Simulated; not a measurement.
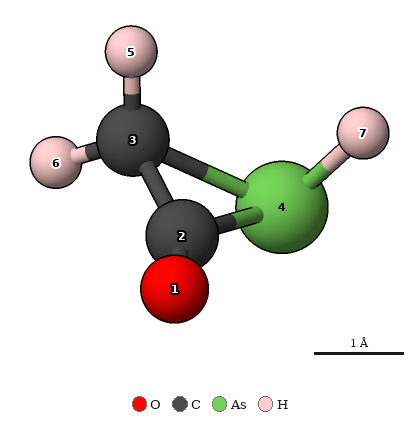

*The input geometry (ball-and-stick view, seen at a tilt; atoms are numbered from 1 in the order of the input).*

Bond lengths as drawn: As–C 2.01 to 2.04 Å, As–H 1.53 Å, C–C 1.44 Å, C–H 1.09 Å and C–O 1.18 Å.

## Molecular dynamics, with input and output: C2H3AsO

System: C2H3AsO, SMILES O=C1C[AsH]1.
Method: RKS r2SCAN-d4/def2-SVP.

The geometry comes from this level: PBE0-D4/def2-TZVP. Figures and captions count atoms from 1; the log counts them from 0 in places.

**Input**
```yaml
crystal:
  periodic: [false, false, false]
  atoms:
    - {symbol: O, position_ang: [-0.433281, -1.914974, 0.573399]}
    - {symbol: C, position_ang: [-0.346013, -0.770394, 0.297150]}
    - {symbol: C, position_ang: [0.457401, 0.418711, 0.457121]}
    - {symbol: As, position_ang: [-1.083242, 0.709312, -0.854388]}
    - {symbol: H, position_ang: [1.491510, 0.407195, 0.126416]}
    - {symbol: H, position_ang: [0.278936, 0.980111, 1.370859]}
    - {symbol: H, position_ang: [-0.304011, 0.101937, -2.016157]}
basis:
  gaussian: {orbitals: def2-SVP}
hamiltonian: {xc: {name: r2SCAN}, dispersion: d4}
md: {timestep: 2 fs, n_steps: 20, ensemble: nve, temperature: 1000, initial_velocities: maxwell_boltzmann, seed: 830}
```

Command:
```bash
dft run in.yaml --threads 2 --pin off --events-out ev --progress --plain --max-ram 4352MiB
```

**Log**
```
Functional definition: r2SCAN
  name "r2SCAN"
  cite "Furness, Kaplan, Ning, Perdew & Sun, J. Phys. Chem. Lett. 11, 8208 (2020) doi:10.1021/acs.jpclett.0c02405"
  cite "Furness, Kaplan, Ning, Perdew & Sun, J. Phys. Chem. Lett. 11, 9248 (2020) doi:10.1021/acs.jpclett.0c03077"
  parent r2scan
  parameter k0 = 0.174
  parameter k1 = 0.065
  parameter a1 = 4.9479
  exchange = r2scan_x(k0 = k0, k1 = k1, a1 = a1)
  correlation = r2scan_c
996 factors; their error is unknown
mean field evaluation 1: about -64989.4605 eV, gradient 5.5e1 eV
mean field evaluation 2: about -64954.1431 eV, gradient 1.2e2 eV
mean field evaluation 4: about -64996.0872 eV, gradient 1.6e1 eV
mean field evaluation 8: about -64996.6804 eV, gradient 1.2e-1 eV
mean field evaluation 16: about -64996.6242 eV, gradient 5.0e-4 eV
mean field -64996.62419502 eV, -2388.5818828729 hartree, gradient 2.3e-5 eV, S^2 0.000000; 0 other end points of the search recorded, 0 dependent functions left out
the calculation of the forces begins
reference -64996.62420186 eV, -2388.5818831243 hartree; 28, 28 occupied and 61, 61 virtual orbitals, 996 factors
md step     0: t =     0.00 fs  T =  1000.0 K  F+E_penalty+E_count = -64996.65635188 eV  E_kin = 0.646300 eV  conserved = -64996.01005189 eV  (30 SCF iters)
these checks for a lower state are left out or cut short: starts, cluster_reference, orbital_swaps, neighbouring_geometries, increment
996 factors; their error is unknown
mean field -64996.46831065 eV, -2388.5761542278 hartree, gradient 2.6e-5 eV, S^2 0.000000; 0 other end points of the search recorded, 0 dependent functions left out
[... from here on the field's lines of each further geometry are left out, up to the last ...]
md step     1: t =     2.00 fs  T =   802.2 K  F+E_penalty+E_count = -64996.50048404 eV  E_kin = 0.518430 eV  conserved = -64995.98205392 eV  (30 SCF iters, 5 dispersion substeps)
md step     2: t =     4.00 fs  T =   582.1 K  F+E_penalty+E_count = -64996.35734624 eV  E_kin = 0.376235 eV  conserved = -64995.98111149 eV  (30 SCF iters, 5 dispersion substeps)
md step     3: t =     6.00 fs  T =   485.5 K  F+E_penalty+E_count = -64996.29802378 eV  E_kin = 0.313802 eV  conserved = -64995.98422193 eV  (31 SCF iters, 5 dispersion substeps)
md step     4: t =     8.00 fs  T =   482.2 K  F+E_penalty+E_count = -64996.29671766 eV  E_kin = 0.311615 eV  conserved = -64995.98510274 eV  (32 SCF iters, 5 dispersion substeps)
md step     5: t =    10.00 fs  T =   458.7 K  F+E_penalty+E_count = -64996.28786067 eV  E_kin = 0.296436 eV  conserved = -64995.99142431 eV  (31 SCF iters, 5 dispersion substeps)
md step     6: t =    12.00 fs  T =   422.3 K  F+E_penalty+E_count = -64996.25159708 eV  E_kin = 0.272957 eV  conserved = -64995.97864013 eV  (31 SCF iters, 5 dispersion substeps)
md step     7: t =    14.00 fs  T =   485.7 K  F+E_penalty+E_count = -64996.30727524 eV  E_kin = 0.313906 eV  conserved = -64995.99336889 eV  (32 SCF iters, 5 dispersion substeps)
md step     8: t =    16.00 fs  T =   441.9 K  F+E_penalty+E_count = -64996.27170935 eV  E_kin = 0.285597 eV  conserved = -64995.98611285 eV  (32 SCF iters, 5 dispersion substeps)
md step     9: t =    18.00 fs  T =   407.8 K  F+E_penalty+E_count = -64996.24657331 eV  E_kin = 0.263534 eV  conserved = -64995.98303920 eV  (31 SCF iters, 5 dispersion substeps)
md step    10: t =    20.00 fs  T =   409.0 K  F+E_penalty+E_count = -64996.25227554 eV  E_kin = 0.264309 eV  conserved = -64995.98796622 eV  (30 SCF iters, 5 dispersion substeps)
md step    11: t =    22.00 fs  T =   493.1 K  F+E_penalty+E_count = -64996.29548198 eV  E_kin = 0.318699 eV  conserved = -64995.97678304 eV  (31 SCF iters, 5 dispersion substeps)
md step    12: t =    24.00 fs  T =   673.6 K  F+E_penalty+E_count = -64996.43957842 eV  E_kin = 0.435359 eV  conserved = -64996.00421967 eV  (31 SCF iters, 5 dispersion substeps)
md step    13: t =    26.00 fs  T =   560.3 K  F+E_penalty+E_count = -64996.34731700 eV  E_kin = 0.362108 eV  conserved = -64995.98520869 eV  (32 SCF iters, 5 dispersion substeps)
md step    14: t =    28.00 fs  T =   424.4 K  F+E_penalty+E_count = -64996.25170952 eV  E_kin = 0.274294 eV  conserved = -64995.97741563 eV  (32 SCF iters, 5 dispersion substeps)
md step    15: t =    30.00 fs  T =   382.9 K  F+E_penalty+E_count = -64996.23426435 eV  E_kin = 0.247481 eV  conserved = -64995.98678311 eV  (33 SCF iters, 5 dispersion substeps)
md step    16: t =    32.00 fs  T =   463.4 K  F+E_penalty+E_count = -64996.27449252 eV  E_kin = 0.299473 eV  conserved = -64995.97501943 eV  (32 SCF iters, 5 dispersion substeps)
md step    17: t =    34.00 fs  T =   638.7 K  F+E_penalty+E_count = -64996.41591649 eV  E_kin = 0.412780 eV  conserved = -64996.00313649 eV  (31 SCF iters, 5 dispersion substeps)
md step    18: t =    36.00 fs  T =   525.0 K  F+E_penalty+E_count = -64996.31578639 eV  E_kin = 0.339330 eV  conserved = -64995.97645609 eV  (32 SCF iters, 5 dispersion substeps)
md step    19: t =    38.00 fs  T =   492.7 K  F+E_penalty+E_count = -64996.30213423 eV  E_kin = 0.318448 eV  conserved = -64995.98368624 eV  (30 SCF iters, 5 dispersion substeps)
the calculation of the forces begins
reference -64996.25422709 eV, -2388.5682868022 hartree; 28, 28 occupied and 61, 61 virtual orbitals, 996 factors
996 factors; their error is unknown
mean field evaluation 192: about -64996.2542 eV, gradient 2.2e-3 eV
mean field -64996.25422009 eV, -2388.5682865450 hartree, gradient 2.3e-5 eV, S^2 0.000000; 1 other end points of the search recorded, 0 dependent functions left out
the calculation of the forces begins
reference -64996.25422709 eV, -2388.5682868022 hartree; 28, 28 occupied and 61, 61 virtual orbitals, 996 factors
md step    20: t =    40.00 fs  T =   450.8 K  F+E_penalty+E_count = -64996.28627715 eV  E_kin = 0.291326 eV  conserved = -64995.99495103 eV  (29 SCF iters, 5 dispersion substeps)
```

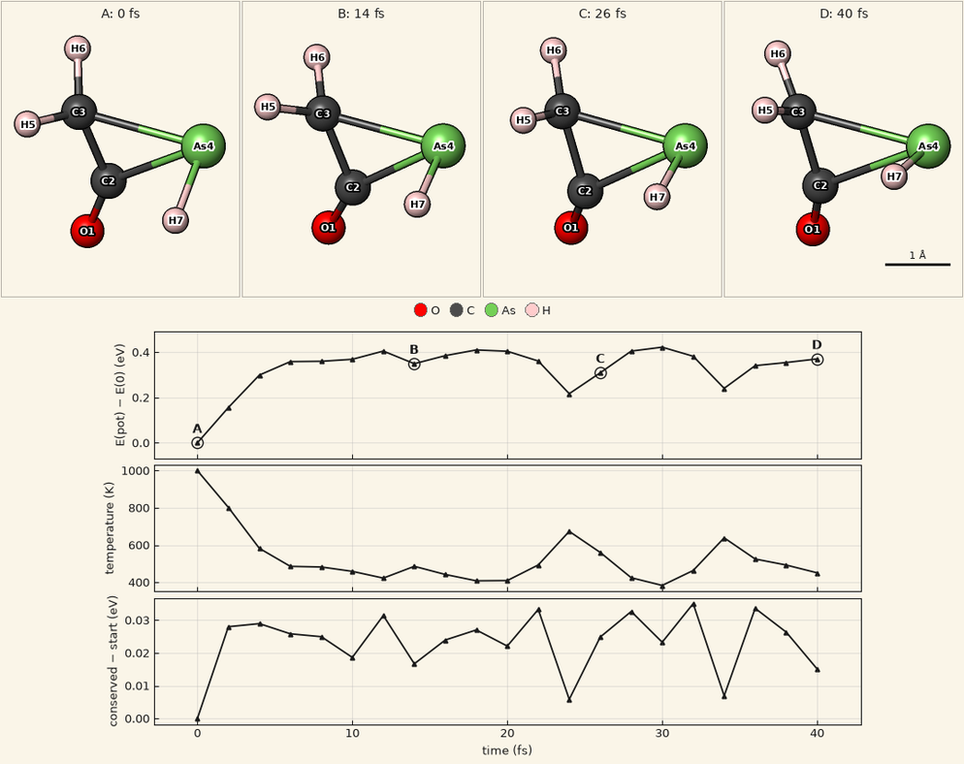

*Frames of the molecular dynamics (ball-and-stick, seen at a tilt) above the curves, on which the letters mark them.*

The trajectory kept here has 21 frames over 40 fs. The temperature starts at 1000 K, ranges from 383 to 1000 K and averages 501 K over the second half. The potential energy ends 0.370 eV above its first value. The conserved quantity stays within 0.035 eV. After an unweighted best fit of the last frame on the first, the root-mean-square displacement is 0.29 Å.

```
Total energy: -64996.28628415 eV, -2388.5694648772 hartree
Atom 0 at    -0.513898    -1.901274     0.633811 Å, force    -0.207215    -1.850316     0.970131 eV/Å
Atom 1 at    -0.172449    -0.849500     0.275988 Å, force     0.194504     2.044290    -1.854202 eV/Å
Atom 2 at     0.503277     0.376259     0.492396 Å, force     0.563779     0.708472    -0.709404 eV/Å
Atom 3 at    -1.108045     0.714063    -0.869566 Å, force     0.431699    -0.096478     0.588468 eV/Å
Atom 4 at     1.411489     0.732773    -0.039776 Å, force    -0.451527    -0.883274    -0.220931 eV/Å
Atom 5 at     0.601007     0.790751     1.473841 Å, force    -0.468967     0.286097     1.281968 eV/Å
Atom 6 at    -0.037745     0.843580    -1.951802 Å, force    -0.062272    -0.208790    -0.056031 eV/Å
Dipole moment:     0.385036     0.283138     0.037611 e Å
```

**Trajectory as extended XYZ (Å, eV, eV/Å), 14 of the 21 frames kept, from step=0 to step=20**
```
7
Properties=species:S:1:pos:R:3:forces:R:3 step=0 time_fs=0.0 energy=-64996.65635 temperature=1000.0
O    -0.4333   -1.9150    0.5734   -0.0560  -0.7942   0.1829
C    -0.3460   -0.7704    0.2972    0.0672   0.4182  -0.0412
C     0.4574    0.4187    0.4571   -0.1967  -0.0737  -0.1332
As   -1.0832    0.7093   -0.8544   -0.2030   0.2608  -0.2057
H     1.4915    0.4072    0.1264    0.4103   0.0098  -0.0968
H     0.2789    0.9801    1.3709   -0.0341   0.2072   0.3232
H    -0.3040    0.1019   -2.0162    0.0124  -0.0281  -0.0292
7
Properties=species:S:1:pos:R:3:forces:R:3 step=2 time_fs=4.0 energy=-64996.35735 temperature=582.1
O    -0.4351   -1.8826    0.5910   -0.5366  -4.2113   1.1021
C    -0.3652   -0.7876    0.2518    1.4379   3.9214  -1.0792
C     0.4647    0.4279    0.4386   -0.4680  -0.8111   0.0566
As   -1.0794    0.7039   -0.8473   -0.4244   0.5856  -0.7509
H     1.5362    0.4343    0.0770   -0.9772   0.2503   0.8246
H     0.0709    0.8190    1.4061    1.1067   0.3765  -0.2856
H    -0.2567    0.2166   -2.0486   -0.1385  -0.1114   0.1323
7
Properties=species:S:1:pos:R:3:forces:R:3 step=3 time_fs=6.0 energy=-64996.29802 temperature=485.5
O    -0.4377   -1.8808    0.6035   -0.4875  -2.3147   0.4975
C    -0.3687   -0.7783    0.2244    1.5294   1.6947  -0.4355
C     0.4678    0.4281    0.4275   -2.3195  -0.5246   1.4030
As   -1.0778    0.7017   -0.8442   -0.5342   0.7988  -0.9793
H     1.5018    0.4608    0.0964    0.3677   0.2693   0.4148
H     0.0147    0.7682    1.4318    1.6195   0.2242  -1.0608
H    -0.2395    0.2683   -2.0586   -0.1754  -0.1477   0.1603
7
Properties=species:S:1:pos:R:3:forces:R:3 step=5 time_fs=10.0 energy=-64996.28786 temperature=458.7
O    -0.4462   -1.8876    0.6296   -0.2158   2.0553  -1.3084
C    -0.3614   -0.7535    0.1689    1.1048  -3.7818   1.5907
C     0.4501    0.4237    0.4187   -0.1415  -0.3191  -0.4002
As   -1.0754    0.6985   -0.8398   -0.9764   1.2840  -1.2522
H     1.5098    0.5442    0.1681   -0.0615  -0.0107   0.1090
H     0.0774    0.7019    1.3815    0.3542   0.9595   1.2088
H    -0.2241    0.3536   -2.0614   -0.0638  -0.1872   0.0524
7
Properties=species:S:1:pos:R:3:forces:R:3 step=6 time_fs=12.0 energy=-64996.25160 temperature=422.3
O    -0.4514   -1.8856    0.6389   -0.1278   2.4704  -1.6493
C    -0.3520   -0.7557    0.1473    0.8696  -4.4168   2.1509
C     0.4364    0.4198    0.4152    1.6333   0.2403  -0.5801
As   -1.0750    0.6978   -0.8385   -1.1765   1.3719  -1.2564
H     1.5358    0.5903    0.2087   -1.1128  -0.3349  -0.0463
H     0.1479    0.7145    1.3925   -0.1217   0.8430   1.4282
H    -0.2217    0.3857   -2.0584    0.0359  -0.1739  -0.0470
7
Properties=species:S:1:pos:R:3:forces:R:3 step=8 time_fs=16.0 energy=-64996.27171 temperature=441.9
O    -0.4627   -1.8659    0.6461   -0.2617  -0.4019  -0.6297
C    -0.3251   -0.7989    0.1250    0.8933  -0.5722   1.5934
C     0.4237    0.4168    0.4098    0.1423   0.9302   2.7469
As   -1.0759    0.6985   -0.8378   -1.0984   0.9855  -1.1554
H     1.4728    0.6404    0.2683    0.5863  -0.2349  -0.9378
H     0.2763    0.8017    1.4999   -0.3468  -0.6323  -1.5537
H    -0.2106    0.4314   -2.0598    0.0850  -0.0744  -0.0637
7
Properties=species:S:1:pos:R:3:forces:R:3 step=9 time_fs=18.0 energy=-64996.24657 temperature=407.8
O    -0.4691   -1.8551    0.6464   -0.5453  -2.9465   0.5716
C    -0.3075   -0.8276    0.1225    1.1147   2.7097   0.5108
C     0.4200    0.4199    0.4185   -0.2024   0.2861   2.0837
As   -1.0772    0.6997   -0.8383   -0.8911   0.6569  -1.1383
H     1.4488    0.6482    0.2531    1.1671  -0.1195  -1.1583
H     0.3256    0.8197    1.4822   -0.6719  -0.5826  -0.9246
H    -0.1999    0.4488   -2.0650    0.0291  -0.0041   0.0551
7
Properties=species:S:1:pos:R:3:forces:R:3 step=11 time_fs=22.0 energy=-64996.29548 temperature=493.1
O    -0.4864   -1.8582    0.6529   -0.4672  -3.2244   0.7956
C    -0.2616   -0.8527    0.1203    0.5770   3.7457   0.3028
C     0.4155    0.4265    0.4477    2.3358  -0.8249  -2.1312
As   -1.0812    0.7030   -0.8412   -0.5704   0.1200  -1.0354
H     1.4827    0.6415    0.1051   -1.2444  -0.3971  -0.0296
H     0.3413    0.8159    1.4192   -0.6079   0.4661   1.9130
H    -0.1773    0.4856   -2.0648   -0.0229   0.1147   0.1847
7
Properties=species:S:1:pos:R:3:forces:R:3 step=12 time_fs=24.0 energy=-64996.43958 temperature=673.6
O    -0.4970   -1.8727    0.6597    0.2234  -0.6101  -0.4487
C    -0.2349   -0.8457    0.1199   -0.4732   1.0978   1.4241
C     0.4230    0.4263    0.4546    1.6796  -0.1109  -0.2995
As   -1.0836    0.7048   -0.8435   -0.5075  -0.0663  -0.8629
H     1.4483    0.6164    0.0154   -0.9511  -0.1195   0.4327
H     0.3100    0.8342    1.4825   -0.0023  -0.3380  -0.3440
H    -0.1672    0.5096   -2.0545    0.0311   0.1470   0.0984
7
Properties=species:S:1:pos:R:3:forces:R:3 step=14 time_fs=28.0 energy=-64996.25171 temperature=424.4
O    -0.5150   -1.9006    0.6676    1.3831   2.9073  -1.8711
C    -0.1896   -0.8291    0.1354   -2.1997  -2.5941   2.4228
C     0.4485    0.4254    0.4703   -0.9607  -0.4162   0.9442
As   -1.0892    0.7082   -0.8492   -0.3886  -0.3477  -0.4026
H     1.3241    0.5707   -0.1211    1.2549   0.6541   0.0972
H     0.2683    0.8180    1.5208    0.7636  -0.3532  -1.0975
H    -0.1405    0.5748   -2.0274    0.1475   0.1500  -0.0930
7
Properties=species:S:1:pos:R:3:forces:R:3 step=15 time_fs=30.0 energy=-64996.23426 temperature=382.9
O    -0.5196   -1.9056    0.6652    1.4811   2.9669  -1.6938
C    -0.1764   -0.8312    0.1546   -2.3035  -2.5501   1.9814
C     0.4581    0.4237    0.4832    0.0915  -1.2479  -2.0885
As   -1.0924    0.7097   -0.8525   -0.2377  -0.4324  -0.2574
H     1.3188    0.5798   -0.1806    0.3659   0.4937   0.8748
H     0.2872    0.7829    1.4670    0.5107   0.6469   1.2436
H    -0.1193    0.6162   -2.0178    0.0921   0.1228  -0.0601
7
Properties=species:S:1:pos:R:3:forces:R:3 step=17 time_fs=34.0 energy=-64996.41592 temperature=638.7
O    -0.5187   -1.8966    0.6499    0.4284  -0.3504   0.1155
C    -0.1706   -0.8558    0.2090   -0.7561   1.1694  -0.2738
C     0.4797    0.4077    0.4853   -0.2624  -0.3618   0.0122
As   -1.0989    0.7119   -0.8593    0.1568  -0.3617  -0.0889
H     1.3262    0.6435   -0.1822    0.0829   0.0124   0.7994
H     0.3789    0.7986    1.5290    0.4943  -0.1005  -0.6758
H    -0.0712    0.7111   -2.0021   -0.1437  -0.0074   0.1112
7
Properties=species:S:1:pos:R:3:forces:R:3 step=18 time_fs=36.0 energy=-64996.31579 temperature=525.0
O    -0.5158   -1.8907    0.6414   -0.4331  -2.8163   1.2120
C    -0.1731   -0.8663    0.2370    0.4240   3.7270  -1.5760
C     0.4905    0.3963    0.4813   -1.0935   0.1623   2.1236
As   -1.1021    0.7127   -0.8628    0.2975  -0.2486   0.0642
H     1.3281    0.6796   -0.1272    0.7968  -0.0498  -0.1205
H     0.4510    0.8207    1.5715    0.1980  -0.6862  -1.8291
H    -0.0532    0.7595   -1.9893   -0.1896  -0.0883   0.1259
7
Properties=species:S:1:pos:R:3:forces:R:3 step=20 time_fs=40.0 energy=-64996.28628 temperature=450.8
O    -0.5139   -1.9013    0.6338   -0.2072  -1.8503   0.9701
C    -0.1724   -0.8495    0.2760    0.1945   2.0443  -1.8542
C     0.5033    0.3763    0.4924    0.5638   0.7085  -0.7094
As   -1.1080    0.7141   -0.8696    0.4317  -0.0965   0.5885
H     1.4115    0.7328   -0.0398   -0.4515  -0.8833  -0.2209
H     0.6010    0.7908    1.4738   -0.4690   0.2861   1.2820
H    -0.0377    0.8436   -1.9518   -0.0623  -0.2088  -0.0560
```

**Key numbers**

```json
{"quantity": "outcome", "value": "finished"}
{"quantity": "mean temperature over the second half", "value": "501 K"}
{"quantity": "trajectory", "value": "20 steps, 40 fs"}
{"quantity": "ensemble", "value": "nve"}
{"quantity": "temperature in the input", "value": "1000 K"}
{"quantity": "time step", "value": "2 fs"}
{"quantity": "potential energy (last step)", "value": "−64996.2863 eV"}
{"quantity": "mean-field energy (last step)", "value": "−64996.2542 eV"}
{"quantity": "dispersion energy (last step)", "value": "−0.0321 eV"}
{"quantity": "SCF solution under orbital rotations (last step)", "value": "stable"}
{"quantity": "largest force (length of the vector) (last step)", "value": "2.767 eV/Å"}
{"quantity": "dipole moment (last step)", "value": "2.30 D"}
{"quantity": "hardware", "value": "2 threads of Arm Neoverse V2, 23 GiB of memory available, shared host"}
{"quantity": "wall time", "value": "50 s (CPU time 96 s)"}
{"quantity": "peak memory", "value": "0.39 GiB"}
```

**Notes**

So short a trajectory is not equilibrated.
